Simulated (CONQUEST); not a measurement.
# Energy of Al$_{2}$Pd along an even scaling of the cell

System: Al$_{2}$Pd (Fm-3m, 6 atoms in the cell).
Method: Kohn-Sham DFT of a periodic cell, PBEsol, PseudoDojo NC PBEsol, no spin polarisation (CONQUEST 1.3).

The 7 runs differ only in the geometry, by an even scaling of the cell at fixed fractional positions. The structure derives from a Materials Project entry.

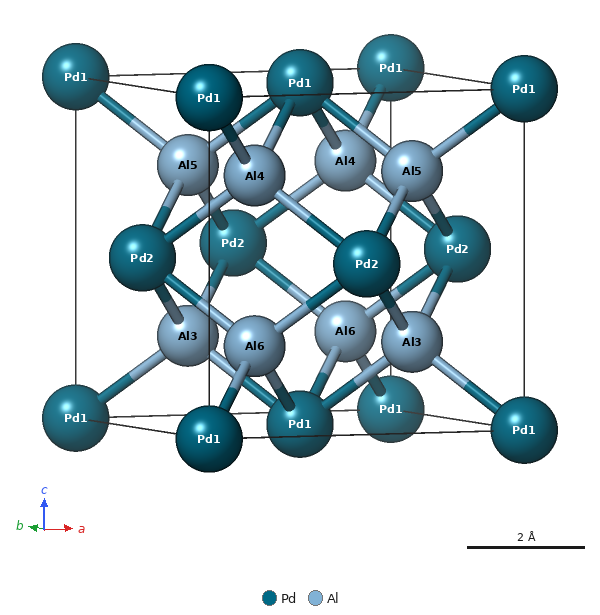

Figure 1. The structure of run 4 (ball-and-stick view of the cell 2 times as large as that of the calculation, set on its symmetry axes, seen at an oblique angle; atoms are numbered from 1 in the order of the input).

### Input of run 4
```
IO.Title Al2Pd
IO.Coordinates coords.dat
IO.FractionalAtomicCoords T
IO.Iprint 2
IO.Iprint_init 1
General.NumberOfSpecies 2
General.PseudopotentialType hamann
AtomMove.TypeOfRun static
AtomMove.FullStress T
Grid.PointsAlongX 40
Grid.PointsAlongY 40
Grid.PointsAlongZ 60
DM.SolutionMethod diagon
Diag.MPMesh T
Diag.GammaCentred T
Diag.MPMeshX 7
Diag.MPMeshY 7
Diag.MPMeshZ 5
Diag.kT 0.00183747
minE.SCTolerance 1e-6
SC.MaxIters 100
IO.AtomChargeOutput T
%block ChemicalSpeciesLabel
1 106.420 Pd
2 26.980 Al
%endblock
```

Command:
```bash
OMP_NUM_THREADS=1 Conquest
```

Lattice vectors (Å) and fractional positions of run 4:
```
   4.171273    0.000000    0.000000
   0.000000    4.171273    0.000000
   0.000000    0.000000    5.899071
Pd  0.000000  0.000000  0.000000
Pd  0.500000  0.500000  0.500000
Al  0.000000  0.500000  0.250000
Al  0.500000  0.000000  0.750000
Al  0.000000  0.500000  0.750000
Al  0.500000  0.000000  0.250000
```

Run 5 has the same physical settings and fractional positions; its lattice vectors (Å) are:
```
   4.198898    0.000000    0.000000
   0.000000    4.198898    0.000000
   0.000000    0.000000    5.938139
```

### Results, with one run withheld

```tsv
run	volume per atom (Å³)	free energy per atom, from the lowest run given (meV)	pressure (GPa)
1	16.080	32.81	9.46
2	16.423	16.11	6.24
3	16.765	5.45	3.75
4	17.107	0.00	1.34
5	17.449	?	?
6	17.791	3.78	−3.00
7	18.133	12.09	−4.73
```

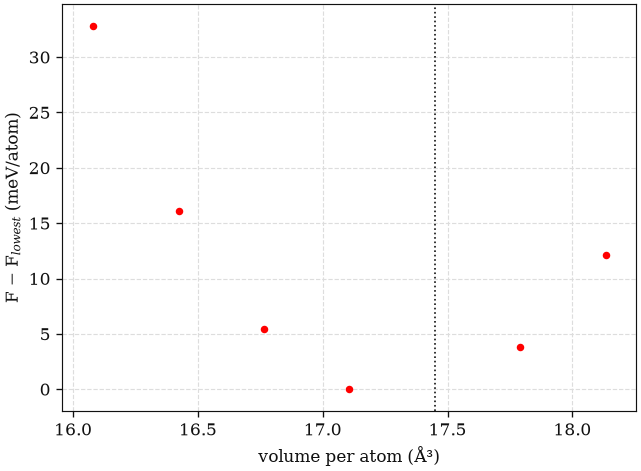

Figure 2. Free energy per atom of the runs given; the dotted line marks run 5.

Fit the runs given and predict run 5.

A cubic polynomial in V^(−2/3) (the Birch–Murnaghan form), fitted to the 6 runs given, misses them by at most 0.05 meV per atom. With x = V^(−2/3) − 0.15111 Å⁻², it reads F = 0.8675 + 1990.8 x + 5.9988e+05 x² − 1.5223e+06 x³ (meV per atom). At run 5 it gives −0.37 meV per atom, and the run itself gives −0.42. The slope of the fit gives a pressure −dF/dV of −0.90 GPa there, and the run prints −0.92 GPa. The fit has its minimum at 17.306 Å³ per atom, where V d²F/dV² gives 112 GPa: the bulk modulus at this level, since symmetry fixes the shape and the positions.

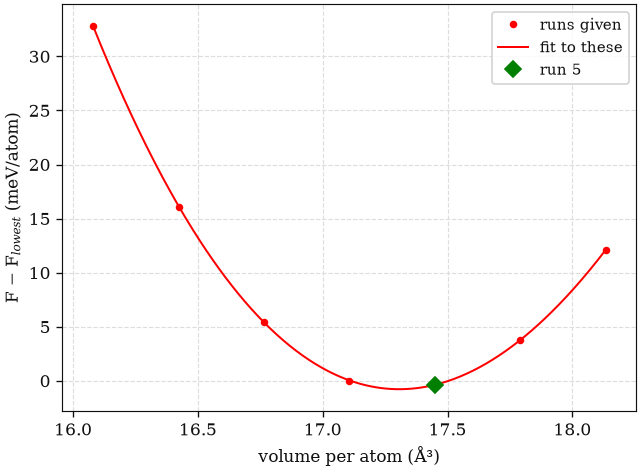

Figure 3. The fit and the withheld run.

### Some lines of the output (run 5)
```
[...]
          DFT Total Energy                 :      -280.179959106528713 Ha
          Free Energy (E-TS)               :      -280.183062847734845 Ha
          DFT Total Energy                 :      -280.181927977786700 Ha
          Free Energy (E-TS)               :      -280.183047775132991 Ha
          DFT Total Energy                 :      -280.181965516269713 Ha
          Free Energy (E-TS)               :      -280.183025470131042 Ha
          DFT Total Energy                 :      -280.182034821748061 Ha
          Free Energy (E-TS)               :      -280.183025632731301 Ha
          DFT Total Energy                 :      -280.182035018886609 Ha
          Free Energy (E-TS)               :      -280.183025246219302 Ha
          DFT Total Energy                 :      -280.182034615880411 Ha
      | Free Energy as E-TS      =      -280.183025246219302 Ha
      |* DFT total energy        =      -280.182034615880411 Ha
    force: Average pressure:     -0.91850502 GPa
```

Notes: With a small basis of atomic orbitals these values can differ much from converged plane-wave results.

Cost: 7 timed runs behind this (PBEsol equation of state) needed 3.1 to 3.6 min of wall time each (median 3.5 min), on one thread of Intel Xeon Platinum 8259CL (Skylake/Cascade Lake). The hosts were shared with other jobs, which can slow a run.
